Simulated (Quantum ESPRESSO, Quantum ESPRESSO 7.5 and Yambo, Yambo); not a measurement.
# SrAlGeH (P3m1): Bethe-Salpeter spectra with Yambo

Wanted: excitons and ε₂ of SrAlGeH (P3m1), with cost.

Calculated with Quantum ESPRESSO 7.5 and Yambo 5.3.0; LDA and many-body steps on it, plane waves.

### 1. Starting point

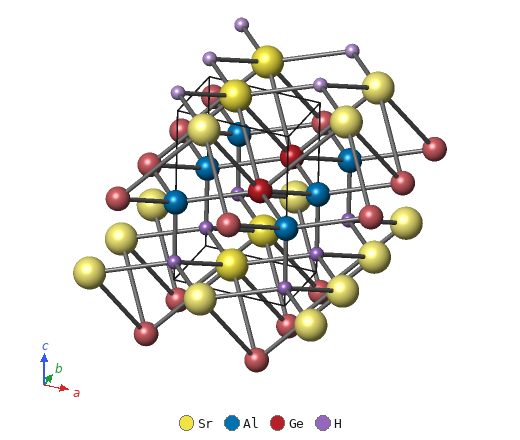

Start, viewed slightly off an axis; strontium yellow, aluminium blue, germanium red, hydrogen purple. 1×2×1 cells are drawn. Some periodic images of atoms are drawn too.

The cell and positions are those that the Materials Project relaxed with its own functionals (PBE, PBE+U or r2SCAN), kept fixed.

### 2. Empty states on the mesh, 3×3×4 mesh, 96 bands

This step: Quantum ESPRESSO 7.5; DFT, LDA, plane waves, norm-conserving pseudopotentials.

The sums over transitions need many empty states on a uniform mesh; this step solves for them.

Input file pw.in:

```
&control
  calculation = 'nscf'
  prefix = 'x'
  outdir = 'o'
  pseudo_dir = 'pseudo'
/
&system
  ibrav = 0
  nat = 4
  ntyp = 4
  ecutwfc = 70.0
  nbnd = 96
  force_symmorphic = .true.
/
&electrons
  conv_thr = 1e-9
  electron_maxstep = 80
  diago_full_acc = .true.
  diago_thr_init = 5e-6
/
ATOMIC_SPECIES
  Sr 87.62 Sr.upf
  Al 26.982 Al.upf
  Ge 72.63 Ge.upf
  H 1.008 H.upf
CELL_PARAMETERS angstrom
  4.2657904268 0.0000000000 0.0000000000
  -2.1328952134 3.6942828768 0.0000000000
  0.0000000000 0.0000000000 4.9672680000
ATOMIC_POSITIONS crystal
  Sr 0.3333333333 0.6666666667 0.0046010000
  Al 0.0000000000 0.0000000000 0.4580490000
  Ge 0.6666666667 0.3333333333 0.5612960000
  H 0.0000000000 0.0000000000 0.1052520000
K_POINTS automatic
  3 3 4 0 0 0
```

Launch:

```sh
> OMP_NUM_THREADS=1 mpirun -n 4 pw.x -nk 4 -in pw.in > pw.out
```

The log of the run:

```text
Program PWSCF v.7.5 starts

     This program is part of the open-source Quantum ESPRESSO suite
     for quantum simulation of materials; please cite
         "P. Giannozzi et al., J. Phys.:Condens. Matter 21 395502 (2009);
         "P. Giannozzi et al., J. Phys.:Condens. Matter 29 465901 (2017);
         "P. Giannozzi et al., J. Chem. Phys. 152 154105 (2020);
     in publications or presentations arising from this work. More details at

     Atomic positions and unit cell read from directory:
     o/x.save/

     Message from routine setup:
[...]
k = 0.0000 0.0000-0.4294 (  5232 PWs)   bands (ev):

[...]
48.3324  48.3324  48.7631  49.5738  49.5738  51.5304  51.6058  51.6058
    53.1868  53.1868  53.2268  53.2268  54.2684  56.3281  57.0208  60.8813

          k = 0.0000 0.3849 0.0000 (  5232 PWs)   bands (ev):

     [... further k-points ...]

     highest occupied, lowest unoccupied level (ev):     7.6031    8.4862

     XML data file, pseudopotentials, collected wavefunctions

=------------------------------------------------------------------------------=
   JOB DONE.
=------------------------------------------------------------------------------=
```

Wall time 12 s (4 MPI ranks of Arm Neoverse V2, shared host); peak memory 0.4 GiB.

This step gave:

* gap: 0.8831 eV
* k of the valence top: 0, 0, -0.5
* k of the conduction bottom: 0, 0.3333, 0.25
* least direct gap: 1.327 eV
* k points computed: 10
* lowest point of the top converged band, above the valence top: 50.2959 eV

On this mesh the gap is 0.883 eV.

The density comes from a self-consistent run that is not shown.

### 3. Conversion and set-up

This step: Yambo 5.3.0; conversion and set-up on LDA, plane waves, norm-conserving pseudopotentials.

The states are converted to the many-body program's format and the q mesh is built.

Launch:

```sh
> (cd o/x.save; p2y > p2y.log; mv SAVE ../..); yambo > setup.log
```

The log of the run:

```text
 Yambo, version 5.3.0

 [02] CORE Variables Setup
 =========================

  [02.01] Unit cells
  ==================

  Cell kind             :  HCP
  Atoms in the cell     :  Sr  Al  Ge  H
  number of Sr atoms    :  1
  number of Al atoms    :  1
  number of Ge atoms    :  1
  number of H  atoms    :  1

  List of atomic masses
  Mass of Sr    :  87.62000
  Mass of Al    :  26.98200
  Mass of Ge    :  72.63000
  Mass of H     :  1.008000

  List of atomic coordinates    : [cc]
  Sr1       : -0.40306E-09   4.6541      0.43189E-01  order 1
[...]
IBZ Q-points                                      :  10
 BZ  Q-points                                      :   36

 K/Q-points units:
 rlu = crystal or reduced units; cc = cartesian coordinates; iku = interal k-units

 Q [ 1]         [rlu]:  0.000000  0.000000  0.000000
 Q [ 2]         [rlu]:  0.000000  0.000000  0.250000
 Q [ 3]         [rlu]:  0.000000  0.000000 -0.500000
[...]
Q [ 8]         [rlu]:  0.333333  0.333333  0.250000
 Q [ 9]         [rlu]:  0.333333  0.333333 -0.500000
 Q [10]         [rlu]: -0.80131E-17 -0.33333      0.25000

  [03.01] X indexes
  =================

   [03.01.01] Sigma indexes
   ========================

 [06] Game Over & Game summary
```

### 4. Screening and self-energy, 3×3×4 mesh, 96 bands, screening to 108.8 eV

Now the one-shot GW correction: screening in the RPA, then the self-energy of the levels asked for.

This step: G0W0 on LDA, plane waves, norm-conserving pseudopotentials.

Input file gw1.in:

```
HF_and_locXC
gw0
dyson
ppa
em1d
rim_cut
RandQpts= 1000000
RandGvec= 1 RL
EXXRLvcs= 70 Ry
VXCRLvcs= 280 Ry
Chimod= "HARTREE"
% BndsRnXp
 1 | 96 |
%
NGsBlkXp= 8 Ry
% LongDrXp
 1 | 1 | 1 |
%
% GbndRnge
 1 | 96 |
%
DysSolver= "n"
ExtendOut
PPAPntXp= 27.21138 eV
% QPkrange
 1 | 10 | 12 | 19 |
%
```

Launch:

```sh
> OMP_NUM_THREADS=1 mpirun -n 4 yambo -F gw1.in -J gw1 -C gw1 > gw1.log
```

The log of the run:

```text
 Yambo, version 5.3.0

 [02] CORE Variables Setup
 =========================

  [... cell, symmetries and grids as in the set-up ...]

  [02.05] Energies & Occupations
  ==============================

  [X] === General ===
  [X] Electronic Temperature                        :  0.000000  0.000000 [eV K]
  [X] Bosonic    Temperature                        :  0.000000  0.000000 [eV K]
  [X] Finite Temperature mode                       : no
  [X] El. density                                   :  0.35769E+24 [cm-3]
[...]
Sc/G damping                                     :  0.100000 ev
   Sc bands terminator                              : no
   Sx RL components                                 :   5269

   QP @ state[ 1 ] K range                          :   1  10
   QP @ state[ 1 ] b range                          :  12  19
   GF energies kind                                 : Slater exchange(X)+Perdew & Wang(C)
   GF WF`s kind                                     : Slater exchange(X)+Perdew & Wang(C)
   Xs energies kind                                 : Slater exchange(X)+Perdew & Wang(C)
   Xs WF`s kind                                     : Slater exchange(X)+Perdew & Wang(C)

 [11] Game Over & Game summary
```

Numbers from this step:

```
G0W0 gap on the mesh                         : 1.562 eV
starting gap on the mesh                     : 0.8831 eV
k of the valence top                         : 0, 0, -0.5
k of the conduction bottom                   : 0, 0.3333, 0.25
least direct G0W0 gap on the computed points : 1.984 eV
```

The gap on the mesh goes from 0.88 eV to 1.56 eV, a correction of +0.68 eV.

The gap opens by 0.679 eV; the next steps shift the empty bands rigidly by 0.657 eV, the correction at the start's least direct gap.

### 5. Excitons

Optical absorption needs the electron-hole interaction, solved here in a basis of vertical transitions on the mesh.

This step: Bethe-Salpeter equation on LDA with a scissors shift, plane waves, norm-conserving pseudopotentials.

Input file bse3.in:

```
optics
bss
bse
em1s
dipoles
rim_cut
RandQpts= 1000000
RandGvec= 1 RL
Chimod= "HARTREE"
BSKmod= "SEX"
BSEmod= "resonant"
BSSmod= "d"
BSENGexx= 30 Ry
BSENGBlk= 6 Ry
% BSEQptR
 1 | 1 |
%
% BSEBands
 12 | 24 |
%
% BEnRange
 0 | 7 | eV
%
% BDmRange
 0.1 | 0.1 | eV
%
BEnSteps= 141
% BLongDir
 1 | 0 | 0 |
%
% BndsRnXs
 1 | 52 |
%
NGsBlkXs= 6 Ry
% LongDrXs
 1 | 1 | 1 |
%
% KfnQP_E
 0.657 | 1.0 | 1.0 |
%
WRbsWF
```

Launch:

```sh
> OMP_NUM_THREADS=1 mpirun -n 4 yambo -F bse3.in -J bse3 -C bse3 > bse3.log
```

The log of the run:

```text
 Yambo, version 5.3.0

 [02] CORE Variables Setup
 =========================

  [... cell, symmetries and grids as in the set-up ...]

  [02.05] Energies & Occupations
  ==============================

  [X] === General ===
  [X] Electronic Temperature                        :  0.000000  0.000000 [eV K]
  [X] Bosonic    Temperature                        :  0.000000  0.000000 [eV K]
  [X] Finite Temperature mode                       : no
  [X] El. density                                   :  0.35769E+24 [cm-3]
  [X] Fermi Level                                   :  7.603064 [eV]

  [X] === Gaps and Widths ===
  [X] Conduction Band Min                           :  0.883094 [eV]
  [X] Valence Band Max                              :  0.000000 [eV]
  [X] Filled Bands                                  :  14
  [X] Empty Bands                                   :   15   96
  [X] Direct Gap                                    :  1.326929 [eV]
  [X] Direct Gap localized at k                     :  3
  [X] Indirect Gap                                  :  0.883094 [eV]
  [X] Indirect Gap between kpts                     :   3   5
  [X] Last valence band width                       :  1.316434 [eV]
  [X] 1st conduction band width                     :  1.628046 [eV]

 [03] Transferred momenta grid and indexing
 ==========================================

 [BZ sampling] Q-grid is User defined and/or read from the database

 IBZ Q-points                                      :  10
 BZ  Q-points                                      :   36

 K/Q-points units:
 rlu = crystal or reduced units; cc = cartesian coordinates; iku = interal k-units

 Q [ 1]         [rlu]:  0.000000  0.000000  0.000000
 Q [ 2]         [rlu]:  0.000000  0.000000  0.250000
 Q [ 3]         [rlu]:  0.000000  0.000000 -0.500000
 Q [ 4]         [rlu]:  0.80131E-17  0.33333       0.0000
 Q [ 5]         [rlu]:  0.80131E-17  0.33333      0.25000
 Q [ 6]         [rlu]:  0.80131E-17  0.33333     -0.50000
 Q [ 7]         [rlu]:  0.333333  0.333333  0.000000
 Q [ 8]         [rlu]:  0.333333  0.333333  0.250000
 Q [ 9]         [rlu]:  0.333333  0.333333 -0.500000
 Q [10]         [rlu]: -0.80131E-17 -0.33333      0.25000

  [03.01] X + BSE indexes
  =======================

   [03.01.01] Sigma indexes
   ========================

 [04] Coloumb potential Random Integration (RIM)
 ===============================================

  [04.01] RIM initialization
  ==========================

  * Diagonal components only detected *

  8 x (sBL volume)        :  0.104348 [a.u.]
  sBZ random points       :  1000000
  Points outside the sBZ  :   7980387
  RL volume               :  0.469565 [a.u.]
  Integrated volume       :  0.470719 [a.u.]

  [04.02] RIM integrals
  =====================

  Gamma point sphere radius             :  0.085397 [a.u.]
  Points outside the sphere             :   800179
  [Int_sBZ(q=0) 1/q^2]*(Vol_sBZ)^(-1/3) =:  7.487303
                                 should be <:  7.795600

  Summary of Coulomb integrals for non-metallic bands |Q|[au] RIM/Bare

  Q [1] 0.100000E-4 0.960452 * Q [2] 0.167341 0.817266
  Q [4] 0.300006 1.127077 * Q [3] 0.334683 0.952515
  Q [5] 0.343521 1.063058 * Q [10] 0.343521 1.062094
  Q [6] 0.449462 1.010875 * Q [7] 0.519625 1.042095
  Q [8] 0.545906 1.032945 * Q [9] 0.618080 1.018011

 [05] External/Internal QP corrections
 =====================================

 [QP_apply] Action to be applied: USER defined scissor

  [05.01]  QP corrections report
  ==============================

  [K+QP] === General ===
  [K+QP] Electronic Temperature                     :  0.000000  0.000000 [eV K]
  [K+QP] Bosonic    Temperature                     :  0.000000  0.000000 [eV K]
  [K+QP] Finite Temperature mode                    : no
  [K+QP] El. density                                :  0.35769E+24 [cm-3]
  [K+QP] Fermi Level                                :  0.000000 [eV]

  [K+QP] === Gaps and Widths ===
  [K+QP] Conduction Band Min                        :  1.540094 [eV]
[...]
[K+QP] Filled Bands                               :  14
  [K+QP] Empty Bands                                :   15   96
  [K+QP] Direct Gap                                 :  1.983929 [eV]
  [K+QP] Direct Gap localized at k                  :  3
  [K+QP] Indirect Gap                               :  1.540094 [eV]
  [K+QP] Indirect Gap between kpts                  :   3   5
  [K+QP] Last valence band width                    :  1.316434 [eV]
  [K+QP] 1st conduction band width                  :  1.628046 [eV]

  [coarse-grid] Minimum Bare Gap        [ev]:  0.883094
  [coarse-grid] Minimum Gap Correction  [ev]:  0.657000

  Eqp @ K [ 1]
  -35.11858 -23.70463 -23.70463 -23.63827 -23.63827 -23.62715 -17.24903 -17.08747
  -17.08747  -9.84371  -4.62455  -1.41958  -0.59263  -0.59263   1.88473   3.78464
   3.784639  5.010277  5.010277  5.099003  5.196215  5.196215  5.733273  7.886037
    8.76552   8.76552  11.68802  14.03114  15.22928  15.22928  16.43026  16.95923
  Eqp @ K [ 2]
  -35.11816 -23.70465 -23.70465 -23.63861 -23.63861 -23.62716 -17.27983 -17.08597
  -17.08597  -9.58997  -5.34627  -0.74794  -0.41040  -0.41040   2.10776   2.96304
[...]
Eqp @ K [ 3]
[...]
Eqp @ K [ 4]
[...]
Eqp @ K [ 5]
[...]
Eqp @ K [ 6]
[...]
Eqp @ K [ 7]
[...]
Eqp @ K [ 8]
[...]
Eqp @ K [ 9]
[...]
-17.11983  -8.71657  -5.39683  -3.49738  -1.42609  -1.25122   2.07160   3.46776
   4.499206  4.723652  5.591526  6.410454  6.837247  6.865211  7.740988  8.517860
    9.80840  10.32958  12.60366  13.23224  13.41963  13.93881  14.43442  15.81473

 [06] Dipoles
 ============

  [06.01] Setup: observables and procedures
  =========================================

  [WARNING] [x,Vnl] slows the Dipoles computation. To neglect it rename the ns.kb_pp file

  [WARNING] [r,Vnl^pseudo] included in position and velocity dipoles.

  [WARNING] In case H contains other non local terms, these are neglected

 [07] Static Dielectric Matrix
 =============================

 [WR./bse3//ndb.em1s]------------------------------------------------------------
  Brillouin Zone Q/K grids (IBZ/BZ)                :   10   36   10   36
  RL vectors                                       :   6447 [WF]
  Coulomb cutoff potential                         : none
  Electronic Temperature                           :  0.000000 [K]
  Bosonic    Temperature                           :  0.000000 [K]
  Static diel. fun.  energies                      : Slater exchange(X)+Perdew & Wang(C)
  wavefunctions                                    : Slater exchange(X)+Perdew & Wang(C)
  Global Gauge                                     : length
  X matrix size                                    :  145
  X band range                                     :    1   52
  X e/h energy range                               : -1.000000 -1.000000 [eV]
  X Time ordering                                  : T
  X Hxc Kernel                                     : HARTREE
  X Drude frequency                                :  0.000000  0.000000
  X poles                                          :  100.0000 [o/o]
  RL vectors in the sum                            :   6447
  [r,Vnl] included                                 : yes
  Field direction                                  :  0.577350E-5  0.577350E-5  0.577350E-5
  BZ energy Double Grid                            : no
  BZ energy DbGd points                            : 0
  BZ Q point size factor                           : -1.000000
  X Optical Averaged directions                    : none

 [08] Bethe Salpeter Equation driver
 ===================================

  [08.01] Bethe Salpeter Equation @q1
  ===================================

   [08.01.01] Transition pre-analysis @q1
   ======================================

   [08.01.02] Transition Groups build-up @q1
   =========================================

   [BSK] Transition groups (total):  20
   [BSK] Size (resonant):  1080
   [BSK]         (total):  1080
   [BSK] N. of matrices :  1

   [08.01.03] Loading Dipoles @q1
   ==============================

   [08.01.04] Independent Particles properties @q1
   ===============================================

   ==========================================================

   [BSE] Exchange components :  1499
   [BSE] Correlation components :   145   563

    [08.01.05.01] Screened interaction header I/O
    =============================================

    [08.01.05.02] Main kernel loop
    ==============================

    [08.01.05.03] Wave-Function Phases
    ==================================

    [BSE] WF phases found       :  60.00000 [o/o]

   [08.01.06] BSE solver(s) @q1
   ============================

   [08.01.07] Diago Solver @q1
   ===========================

 [11] Game Over & Game summary
```

Numbers from this step:

```yaml
transitions_in_the_window: 1080
direct_gap_of_the_transition_levels: 1.984 eV
lowest_state: 1.910 eV
first_strong_exciton_over_a_fiftieth_of_the_strongest_listed: 2.057 eV
binding_of_the_lowest_state_below_the_direct_gap: 0.07392 eV
coulomb_term_of_one_mesh_cell: 0.1168 eV
```

The binding is 0.63 times the screened Coulomb term of one mesh cell (0.12 eV), so it is not shown settled.

The lowest state lies at 1.910 eV, 0.074 eV under the direct gap.

Lines within 3 meV are set at the lowest of them, and the highest group, which the list may cut short, is left out; lines within 3 meV are set at the lowest of them, and the highest group, which the list may cut short, is left out. Exciton lines, with heights relative to the strongest:

```tsv
position (eV)	lines merged	strength, relative
1.910	1	0.0
2.057	1	80
2.060	1	100
2.200	2	1.1
2.214	1	0.0
2.218	2	12
2.238	1	0.0
2.329	1	75
2.333	1	69
2.381	2	5.3
2.442	2	17
2.454	1	0.0
2.458	1	0.0
2.469	1	3.6
2.473	1	3.3
2.489	2	0.5
```

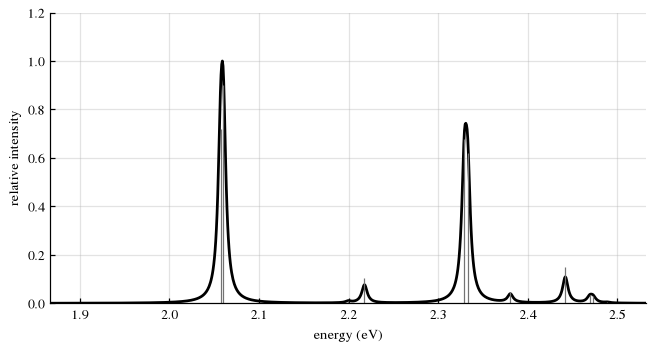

The exciton spectrum, broadened with Lorentzians of width 0.0072 eV; bars mark the lines.

The ε₂ has structure finer than the step of the table below, so its rows give means over 0.5 eV, whole bins alone (the curve runs from 0 to 7 eV). Peaks (eV: height): BSE 2.05: 91.4, 2.35: 87.9, 2.75: 98.3, 3.35: 44.0; no electron-hole interaction 2.50: 81.4, 2.95: 99.4, 3.50: 59.9.

Field along x; broadening 0.1 eV; transition window only. Limits: finite bands, cutoff and mesh; exchange with frozen shells missing; no spin-orbit coupling; coarse k mesh; exciton not shown settled in the k mesh. The ε₂ by photon energy; means over each step:

```tsv
photon energy (eV)	BSE	no electron-hole interaction
0.5	0.902	0.662
1.0	1.73	1.14
1.5	5.29	2.63
2.0	52.2	20.6
2.5	70.9	54.9
3.0	36.6	56.8
3.5	28.2	47.3
4.0	10.3	15.9
4.5	9.70	12.3
5.0	5.28	7.17
5.5	4.23	3.95
6.0	3.30	4.40
6.5	3.07	3.08
```

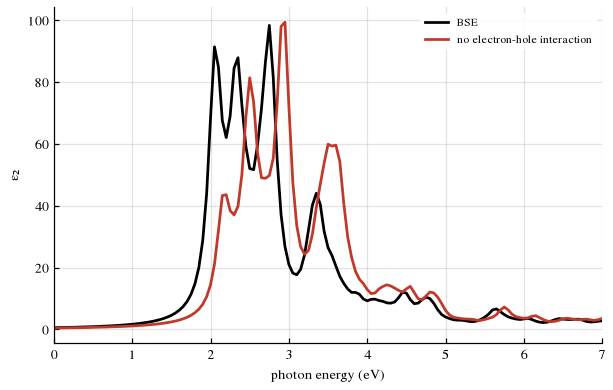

ε₂ against photon energy.

(Part 1 of 3 ends here.)

[Paths, hosts, dates, memory and timing lines, banners, echoed tables and standing remarks are left out of the program output.]

[Logs are printed without paths, hosts, clocks, repeated set-up lines and the standing remarks that a program may print on its own settings, such as how far it seeks lower states.]

[Runs of the session that timed out or met a known fault of the program may be left out.]

[Hosts, paths, dates, database ids (printed as entryN), source tags and the programs' standing remarks are cut or masked in the printed files.]
